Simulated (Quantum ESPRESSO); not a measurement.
# Angle-resolved view of monolayer T-GeI2, strain +4 %, part 3 of 3

How far below the vacuum do the levels of monolayer T-GeI2, strain +4 % lie, and where along the normal do they sit? Spin–orbit coupling is left out of the bands unless a step names it.

Quantum ESPRESSO 7.5; DFT, PBEsol, plane waves, ultrasoft GBRV pseudopotentials, scalar-relativistic.

So far, gap on the path (eV): step 4 (planar potential and vacuum level) 1.92.

**5. Bands by layer**

The bands are solved at chosen points on the fixed potential, and their plane-wave coefficients give each state's share by layer.

bands.in reads:

```
&control
  calculation = 'bands'
  prefix = 'pes'
  outdir = './tmp'
  pseudo_dir = './pp'
  verbosity = 'high'
/
&system
  ibrav = 0
  nat = 3
  ntyp = 2
  ecutwfc = 40.0
  ecutrho = 200.0
  occupations = 'smearing'
  nbnd = 22
  smearing = 'fd'
  degauss = 0.00147
/
&electrons
  conv_thr = 1.8e-08
  mixing_beta = 0.3
  electron_maxstep = 120
  mixing_mode = 'local-TF'
  diago_full_acc = .true.
/
ATOMIC_SPECIES
I 126.9045 i_pbesol_v1.uspp.F.UPF
Ge 72.6300 ge_pbesol_v1.4.uspp.F.UPF
CELL_PARAMETERS angstrom
 4.295200160 0.000000000 0.000000000
 -2.147600080 3.719750720 0.000000000
 0.000000000 0.000000000 18.395002200
ATOMIC_POSITIONS crystal
I 0.333333330 0.666666670 0.591112940
Ge 0.000000000 0.000000000 0.500000000
I 0.666666670 0.333333330 0.408887060
K_POINTS crystal
48
 0.33333333 0.33333333 0.00000000 1
 0.31666667 0.31666667 0.00000000 1
 0.30000000 0.30000000 0.00000000 1
 0.28333333 0.28333333 0.00000000 1
 0.26666667 0.26666667 0.00000000 1
 0.25000000 0.25000000 0.00000000 1
 ! [... 40 more points ...]
 0.36666667 0.26666667 0.00000000 1
 0.35000000 0.30000000 0.00000000 1
```

The run is started by

```
> OMP_NUM_THREADS=1 mpirun -n 4 pw.x -nk 4 -in bands.in > bands.out
```

Output:

```text
[banner, memory and clock lines left out]
Program PWSCF v.7.5 starts

          URL

     Atomic positions and unit cell read from directory:
     ./tmp/pes.save/

     Message from routine setup:
     using ibrav=0 with symmetry is DISCOURAGED, use correct ibrav instead

     G-vector sticks info

     bravais-lattice index     =            0
     lattice parameter (alat)  =       8.1168  a.u.
     unit-cell volume          =    1983.3241 (a.u.)^3
     number of atoms/cell      =            3
     number of atomic types    =            2
     number of electrons       =        28.00
     number of Kohn-Sham states=           22
     kinetic-energy cutoff     =      40.0000  Ry
     charge density cutoff     =     200.0000  Ry
     Exchange-correlation= SLA  PW   PSX  PSC
                           (   1   4  10   8   0   0   0)

     celldm(1)=   8.116752  celldm(2)=   0.000000  celldm(3)=   0.000000
     celldm(4)=   0.000000  celldm(5)=   0.000000  celldm(6)=   0.000000

     crystal axes: (cart. coord. in units of alat)
               a(1) = (   1.000000   0.000000   0.000000 )
               a(2) = (  -0.500000   0.866025   0.000000 )
               a(3) = (   0.000000   0.000000   4.282688 )

     reciprocal axes: (cart. coord. in units 2 pi/alat)
               b(1) = (  1.000000  0.577351 -0.000000 )
               b(2) = (  0.000000  1.154701  0.000000 )
               b(3) = (  0.000000 -0.000000  0.233498 )

     PseudoPot. # 1 for I  read from file:
     ./pp/i_pbesol_v1.uspp.F.UPF
     Pseudo is Ultrasoft + core correction, Zval =  7.0
     Generated by new atomic code, or converted to UPF format
     Using radial grid of  893 points,  6 beta functions with:
                l(1) =   0
                l(2) =   0
                l(3) =   1
                l(4) =   1
                l(5) =   2
                l(6) =   2
     Q(r) pseudized with  8 coefficients,  rinner =    1.500   1.500   1.500
                                                       1.500   1.500

     PseudoPot. # 2 for Ge read from file:
     ./pp/ge_pbesol_v1.4.uspp.F.UPF
     Pseudo is Ultrasoft + core correction, Zval = 14.0
     Generated by new atomic code, or converted to UPF format
     Using radial grid of  873 points,  6 beta functions with:
                l(1) =   0
                l(2) =   0
                l(3) =   1
                l(4) =   1
                l(5) =   2
                l(6) =   2
     Q(r) pseudized with  8 coefficients,  rinner =    1.400   1.400   1.400
                                                       1.400   1.400

     atomic species   valence    mass     pseudopotential
     I                 7.00   126.90450     I ( 1.00)
     Ge               14.00    72.63000     Ge( 1.00)

     12 Sym. Ops., with inversion, found

                                    s                        frac. trans.

      isym =  1     identity

 cryst.   s( 1) = (     1          0          0      )
                  (     0          1          0      )
                  (     0          0          1      )

 cart.    s( 1) = (  1.0000000 -0.0000000  0.0000000 )
                  (  0.0000000  1.0000000  0.0000000 )
                  (  0.0000000  0.0000000  1.0000000 )

      isym =  2     180 deg rotation - cart. axis [1,0,0]

 cryst.   s( 2) = (     1          0          0      )
                  (    -1         -1          0      )
                  (     0          0         -1      )

 cart.    s( 2) = (  1.0000000  0.0000000  0.0000000 )
                  (  0.0000000 -1.0000000  0.0000000 )
                  (  0.0000000  0.0000000 -1.0000000 )

      isym =  3     120 deg rotation - cryst. axis [0,0,1]

 cryst.   s( 3) = (     0          1          0      )
                  (    -1         -1          0      )
                  (     0          0          1      )

 cart.    s( 3) = ( -0.5000000 -0.8660258  0.0000000 )
                  (  0.8660250 -0.5000000  0.0000000 )
                  (  0.0000000  0.0000000  1.0000000 )

      isym =  4     120 deg rotation - cryst. axis [0,0,-1]

 cryst.   s( 4) = (    -1         -1          0      )
                  (     1          0          0      )
                  (     0          0          1      )

 cart.    s( 4) = ( -0.5000000  0.8660258  0.0000000 )
                  ( -0.8660250 -0.5000000  0.0000000 )
                  (  0.0000000  0.0000000  1.0000000 )

      isym =  5     180 deg rotation - cryst. axis [0,1,0]

 cryst.   s( 5) = (    -1         -1          0      )
[...]
cart.    s( 5) = ( -0.5000000 -0.8660258  0.0000000 )
[...]
isym =  6     180 deg rotation - cryst. axis [1,1,0]

 cryst.   s( 6) = (     0          1          0      )
[...]
cart.    s( 6) = ( -0.5000000  0.8660258  0.0000000 )
[...]
isym =  7     inversion

 cryst.   s( 7) = (    -1          0          0      )
[...]
cart.    s( 7) = ( -1.0000000  0.0000000  0.0000000 )
[...]
isym =  8     inv. 180 deg rotation - cart. axis [1,0,0]

 cryst.   s( 8) = (    -1          0          0      )
[...]
cart.    s( 8) = ( -1.0000000 -0.0000000  0.0000000 )
[...]
isym =  9     inv. 120 deg rotation - cryst. axis [0,0,1]

 cryst.   s( 9) = (     0         -1          0      )
[...]
cart.    s( 9) = (  0.5000000  0.8660258  0.0000000 )
[...]
isym = 10     inv. 120 deg rotation - cryst. axis [0,0,-1]

 cryst.   s(10) = (     1          1          0      )
[...]
cart.    s(10) = (  0.5000000 -0.8660258  0.0000000 )
[...]
isym = 11     inv. 180 deg rotation - cryst. axis [0,1,0]

 cryst.   s(11) = (     1          1          0      )
                  (     0         -1          0      )
                  (     0          0          1      )

 cart.    s(11) = (  0.5000000  0.8660258  0.0000000 )
                  (  0.8660250 -0.5000000  0.0000000 )
                  (  0.0000000  0.0000000  1.0000000 )

      isym = 12     inv. 180 deg rotation - cryst. axis [1,1,0]

 cryst.   s(12) = (     0         -1          0      )
                  (    -1          0          0      )
                  (     0          0          1      )

 cart.    s(12) = (  0.5000000 -0.8660258  0.0000000 )
                  ( -0.8660250 -0.5000000  0.0000000 )
                  (  0.0000000  0.0000000  1.0000000 )

   Cartesian axes

     site n.     atom                  positions (alat units)
         1        I      tau(   1) = (  -0.0000000   0.5773500   2.5315523  )
[...]
k(   14) = (   0.1166667   0.2020727   0.0000000), wk =   0.0416667
        k(   15) = (   0.1000000   0.1732052   0.0000000), wk =   0.0416667
        k(   16) = (   0.0833333   0.1443376   0.0000000), wk =   0.0416667
[...]
cryst. coord.
[...]
k(   41) = (   0.4666667   0.0666667   0.0000000), wk =   0.0416667
        k(   42) = (   0.4500000   0.1000000   0.0000000), wk =   0.0416667
        k(   43) = (   0.4333333   0.1333333   0.0000000), wk =   0.0416667
        k(   44) = (   0.4166667   0.1666667   0.0000000), wk =   0.0416667
        k(   45) = (   0.4000000   0.2000000   0.0000000), wk =   0.0416667
        k(   46) = (   0.3833333   0.2333333   0.0000000), wk =   0.0416667
        k(   47) = (   0.3666667   0.2666667   0.0000000), wk =   0.0416667
        k(   48) = (   0.3500000   0.3000000   0.0000000), wk =   0.0416667

     Dense  grid:    94909 G-vectors     FFT dimensions: (  40,  40, 160)

     Smooth grid:    67891 G-vectors     FFT dimensions: (  36,  36, 144)

     Dynamical RAM for                 wfc:       2.84 MB

     Dynamical RAM for     wfc (w. buffer):       2.84 MB

     Dynamical RAM for           str. fact:       2.90 MB

     Dynamical RAM for           local pot:       0.00 MB

     Dynamical RAM for          nlocal pot:       6.98 MB

     Dynamical RAM for                qrad:       2.27 MB

     Dynamical RAM for          rho,v,vnew:      10.20 MB

     Dynamical RAM for           G-vectors:       5.95 MB

     Dynamical RAM for          h,s,v(r/c):       0.09 MB

     Dynamical RAM for          <psi|beta>:       0.02 MB

     Dynamical RAM for                 psi:       5.69 MB

     Dynamical RAM for                hpsi:       5.69 MB

     Dynamical RAM for                spsi:       5.69 MB

     Dynamical RAM for      wfcinit/wfcrot:       5.70 MB

     Dynamical RAM for           addusdens:      69.15 MB

     Check: negative core charge=   -0.000002

     The potential is recalculated from file :
     ./tmp/pes.save/charge-density

     negative rho (up, down):  7.902E-05 0.000E+00
     Starting wfcs are   17 randomized atomic wfcs +    5 random wfcs

     Band Structure Calculation
     Davidson diagonalization with overlap

     Computing kpt #:     1  of    12 on this pool

     Computing kpt #:     2  of    12 on this pool

     Computing kpt #:     3  of    12 on this pool

     Computing kpt #:     4  of    12 on this pool

     Computing kpt #:     5  of    12 on this pool

     Computing kpt #:     6  of    12 on this pool

     Computing kpt #:     7  of    12 on this pool

     Computing kpt #:     8  of    12 on this pool

     Computing kpt #:     9  of    12 on this pool

     Computing kpt #:    10  of    12 on this pool

     Computing kpt #:    11  of    12 on this pool

     Computing kpt #:    12  of    12 on this pool

     ethr =  6.43E-11,  avg # of iterations = 56.0

     End of band structure calculation

          k = 0.3333 0.5774 0.0000 (  8454 PWs)   bands (ev):

   -26.4676 -26.4676 -26.4618 -26.4600 -26.4600 -14.0591 -14.0591  -9.9335
    -5.7364  -5.7364  -5.3736  -3.6632  -3.6632  -2.5294   1.4002   1.4002
     1.7847   4.5440   5.0445   5.0445   5.4372   5.8294

          k = 0.3167 0.5485 0.0000 (  8480 PWs)   bands (ev):

   -26.4678 -26.4674 -26.4618 -26.4601 -26.4598 -14.0822 -14.0418  -9.9282
    -5.7552  -5.7307  -5.3349  -3.7135  -3.6157  -2.5298   1.3062   1.4870
     1.7701   4.4806   4.8510   5.1872   5.4559   5.8714

          k = 0.3000 0.5196 0.0000 (  8476 PWs)   bands (ev):

   -26.4680 -26.4672 -26.4619 -26.4602 -26.4597 -14.1146 -14.0280  -9.9110
    -5.7981  -5.7029  -5.2425  -3.7711  -3.5659  -2.5285   1.2064   1.5639
     1.7314   4.3790   4.6261   5.1621   5.4770   5.9486

          k = 0.2833 0.4907 0.0000 (  8470 PWs)   bands (ev):

   -26.4681 -26.4671 -26.4619 -26.4604 -26.4596 -14.1565 -14.0184  -9.8803
    -5.8345  -5.6570  -5.1249  -3.8297  -3.5178  -2.5236   1.1068   1.6222
     1.6761   4.2877   4.4051   5.0265   5.4528   5.8457

          k = 0.2667 0.4619 0.0000 (  8488 PWs)   bands (ev):

   -26.4682 -26.4669 -26.4620 -26.4605 -26.4595 -14.2076 -14.0137  -9.8352
    -5.8509  -5.5974  -4.9943  -3.8818  -3.4746  -2.5152   1.0124   1.6105
     1.6540   4.1998   4.2191   4.8594   5.3505   5.6290

          k = 0.2500 0.4330 0.0000 (  8472 PWs)   bands (ev):

   -26.4682 -26.4668 -26.4620 -26.4606 -26.4595 -14.2669 -14.0141  -9.7762
    -5.8414  -5.5289  -4.8566  -3.9199  -3.4391  -2.5042   0.9256   1.5405
     1.6537   4.0153   4.1774   4.6835   5.1861   5.4414

          k = 0.2333 0.4041 0.0000 (  8464 PWs)   bands (ev):

   -26.4682 -26.4666 -26.4621 -26.4606 -26.4595 -14.3331 -14.0197  -9.7045
    -5.8037  -5.4561  -4.7153  -3.9371  -3.4132  -2.4917   0.8467   1.4716
     1.6177   3.8543   4.1628   4.5053   4.9942   5.2850

          k = 0.2167 0.3753 0.0000 (  8468 PWs)   bands (ev):

   -26.4682 -26.4665 -26.4622 -26.4607 -26.4595 -14.4044 -14.0304  -9.6223
    -5.7365  -5.3824  -4.5731  -3.9287  -3.3981  -2.4785   0.7734   1.4082
     1.5457   3.7181   4.1680   4.3335   4.7971   5.1524

          k = 0.2000 0.3464 0.0000 (  8466 PWs)   bands (ev):

[...]
1.4403   3.6069   4.1043   4.2584   4.6069   5.0289

          k = 0.1833 0.3175 0.0000 (  8466 PWs)   bands (ev):

[...]
1.3067   3.5197   3.9390   4.3135   4.4324   4.9003

          k = 0.1667 0.2887 0.0000 (  8456 PWs)   bands (ev):

[...]
1.2541   3.4537   3.7687   4.2824   4.4016   4.7623

          k = 0.1500 0.2598 0.0000 (  8456 PWs)   bands (ev):

[...]
1.1932   3.4037   3.6056   4.1677   4.5042   4.6206

          k = 0.1333 0.2309 0.0000 (  8450 PWs)   bands (ev):

[...]
1.1087   3.3631   3.4531   4.1009   4.4649   4.6263

          k = 0.1167 0.2021 0.0000 (  8448 PWs)   bands (ev):

[...]
0.9929   3.3130   3.3260   4.0914   4.3242   4.7307

          k = 0.1000 0.1732 0.0000 (  8432 PWs)   bands (ev):

[...]
0.8485   3.1864   3.2906   4.1410   4.1892   4.8144

          k = 0.0833 0.1443 0.0000 (  8441 PWs)   bands (ev):

[...]
0.6914   3.0743   3.2575   4.0644   4.2441   4.8618

[...]
k = 0.4667 0.3464 0.0000 (  8498 PWs)   bands (ev):

[...]
1.7234   2.9105   5.2761   5.2946   5.4380   5.5784

          k = 0.4500 0.3753 0.0000 (  8482 PWs)   bands (ev):

[...]
1.7193   3.0217   5.2990   5.3203   5.5201   5.5219

          k = 0.4333 0.4041 0.0000 (  8484 PWs)   bands (ev):

[...]
1.7116   3.1725   5.3231   5.3366   5.4324   5.6250

          k = 0.4167 0.4330 0.0000 (  8478 PWs)   bands (ev):

[...]
1.6986   3.3621   5.2915   5.3323   5.3862   5.7350

          k = 0.4000 0.4619 0.0000 (  8466 PWs)   bands (ev):

   -26.4684 -26.4668 -26.4620 -26.4604 -26.4594 -14.1429 -14.0387  -9.8850
    -5.9843  -5.4981  -5.0119  -3.7365  -3.5781  -2.6430   1.1490   1.3977
     1.6803   3.5901   5.2065   5.2910   5.4124   5.8303

          k = 0.3833 0.4907 0.0000 (  8446 PWs)   bands (ev):

   -26.4682 -26.4670 -26.4619 -26.4603 -26.4596 -14.1218 -14.0359  -9.9022
    -5.9124  -5.5977  -5.1268  -3.7464  -3.5834  -2.5799   1.1786   1.5255
     1.6711   3.8542   5.1547   5.2038   5.4433   5.8902

          k = 0.3667 0.5196 0.0000 (  8474 PWs)   bands (ev):

   -26.4680 -26.4672 -26.4619 -26.4602 -26.4597 -14.1001 -14.0373  -9.9177
    -5.8371  -5.6712  -5.2411  -3.7339  -3.5980  -2.5457   1.2358   1.5377
     1.7171   4.1445   5.0866   5.1426   5.4656   5.9056

          k = 0.3500 0.5485 0.0000 (  8482 PWs)   bands (ev):

   -26.4678 -26.4674 -26.4618 -26.4601 -26.4598 -14.0789 -14.0445  -9.9291
    -5.7698  -5.7172  -5.3344  -3.7043  -3.6243  -2.5320   1.3130   1.4810
     1.7678   4.4214   4.9908   5.1352   5.4582   5.8589

     XML data file, pseudopotentials, collected wavefunctions

                                        0.00s GPU  (     691 calls)
```

Run time: 60 s. Hardware: 4 MPI ranks of Intel Xeon at 2.70GHz, shared host.

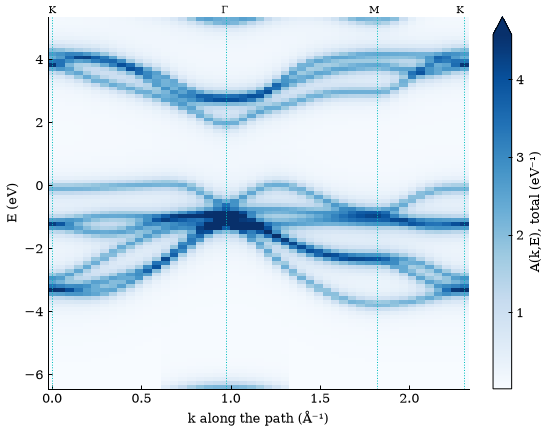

A(k,E), total over k along the path and E. Zero: valence-band maximum.

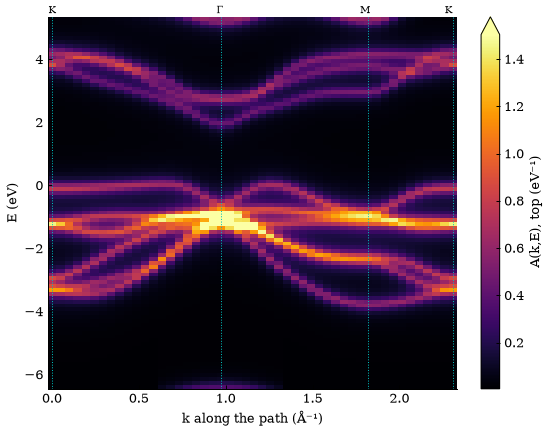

A(k,E), top over k along the path and E. Zero: valence-band maximum.

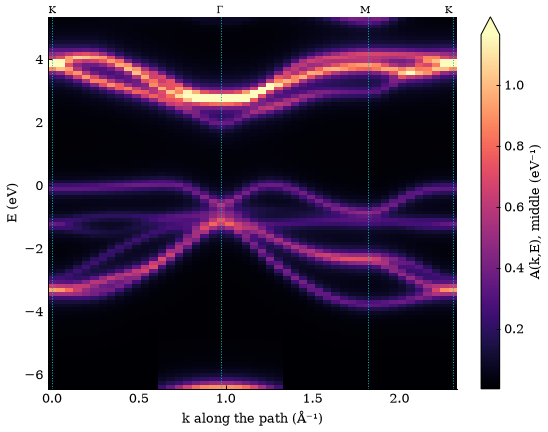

A(k,E), middle over k along the path and E. Zero: valence-band maximum.

Peaks of A(k,E) at the labelled points: for each region the eleven nearest the zero at most, each over 6 % of that point's highest, and the highest may be left out; weight and spread sum the levels within three half widths or 0.3 eV, so near peaks share levels. Peaks of the spectral function, the first 40 of 51 rows:

```csv
point,weight on,E (eV),A (1/eV),weight near the peak,rms spread of levels (eV)
K,total,-3.29,4.571,3,0.171
K,total,-2.95,2.803,3,0.171
K,total,-1.23,4.325,2,0
K,total,-0.09,2.215,1,0
K,total,3.83,4.533,3,0.181
K,total,4.21,2.712,3,0.181
K,top,-3.29,1.186,0.833,0.177
K,top,-2.95,0.866,0.833,0.177
K,top,-1.23,1.448,0.671,0
K,top,-0.09,0.781,0.354,0
K,top,3.83,0.889,0.626,0.187
K,top,4.21,0.627,0.626,0.187
K,middle,-3.31,0.947,0.483,0.104
K,middle,-1.23,0.366,0.166,0
K,middle,-0.09,0.333,0.152,0
K,middle,3.83,1.661,0.874,0.125
Γ,total,-1.13,6.528,5,0.159
Γ,total,-0.91,6.109,6,0.231
Γ,total,1.95,2.308,1,0
Γ,total,2.75,4.359,2,0
Γ,total,5.23,2.5,2,0.192
Γ,top,-1.13,2.003,1.605,0.16
Γ,top,-0.91,2.02,1.814,0.213
Γ,top,1.95,0.433,0.187,0
Γ,top,2.75,0.694,0.315,0
Γ,top,5.23,0.601,0.546,0.19
Γ,middle,-1.15,0.774,0.479,0.136
Γ,middle,-0.59,0.571,0.335,0.143
Γ,middle,1.97,0.362,0.139,0
Γ,middle,2.75,1.79,0.837,0
M,total,-3.77,2.19,1,0
M,total,-2.33,3.958,2,0.048
M,total,-0.95,4.269,3,0.131
M,total,2.95,2.244,1,0
M,total,3.77,2.498,2,0.195
M,total,4.15,2.48,2,0.195
M,total,5.25,2.198,1,0
M,top,-3.77,0.605,0.276,0
M,top,-2.33,1.071,0.538,0.048
M,top,-0.97,1.463,1.003,0.126
```

States with weight above 0.08 nearest the zero at K of the zone, within the window kept, -6.7 to 5.4 eV (levels that the program groups as degenerate share a row):

```csv
E (eV),"weight, total","weight, top","weight, middle"
-3.31,2.00,0.51,0.44
-2.94,1.00,0.33,0.04
-1.23,2.00,0.67,0.17
-0.10,1.00,0.35,0.15
3.83,2.00,0.39,0.77
4.21,1.00,0.24,0.10
```

States with weight above 0.08 nearest the zero at Γ of the zone, within the window kept, -6.7 to 5.4 eV (levels that the program groups as degenerate share a row):

```csv
E (eV),"weight, total","weight, top","weight, middle"
-6.41,1.00,0.17,0.43
-1.30,1.00,0.30,0.09
-1.14,2.00,0.60,0.28
-0.89,2.00,0.71,0.12
-0.59,1.00,0.21,0.22
1.95,1.00,0.19,0.14
2.75,2.00,0.32,0.84
5.21,1.00,0.23,0.03
```

States with weight above 0.08 nearest the zero at M of the zone, within the window kept, -6.7 to 5.4 eV (levels that the program groups as degenerate share a row):

```csv
E (eV),"weight, total","weight, top","weight, middle"
-3.77,1.00,0.28,0.16
-2.38,1.00,0.26,0.20
-2.29,1.00,0.28,0.17
-1.17,1.00,0.33,0.10
-0.98,1.00,0.39,0.02
-0.85,1.00,0.29,0.19
2.95,1.00,0.22,0.13
3.77,1.00,0.21,0.42
4.15,1.00,0.24,0.27
5.25,1.00,0.29,0.18
```

**6. What came out**

* ionisation potential: 5.97 eV
* electron affinity (Kohn–Sham): 4.05 eV

The valence top of monolayer T-GeI2, strain +4 % lies 5.97 eV below the vacuum and the lowest empty level 4.05 eV. The gap on the path is indirect, from a point between K and Γ to Γ. The strain counts from the parent's lattice, not from this functional's own. Where the k-mesh misses a band edge that the path finds, ionisation potential and affinity are moved to the path's edges (step: bands potential). Spin–orbit coupling is left out, which matters for the heavy atoms here. The affinity uses the Kohn–Sham gap, which is too small, so the true affinity is lower and the true ionisation potential usually higher.

[Logs are printed without paths, hosts, clocks, repeated set-up lines and the standing remarks that a program may print on its own settings, such as how far it seeks lower states.]

[Hosts, paths, dates, database ids (printed as entryN), source tags and the programs' standing remarks are cut or masked in the printed files.]

[Maps of the electrostatic potential energy from the unnamed code leave out the sawtooth potential of an applied field or a dipole correction, so their vacuum need not be flat; work functions include it.]
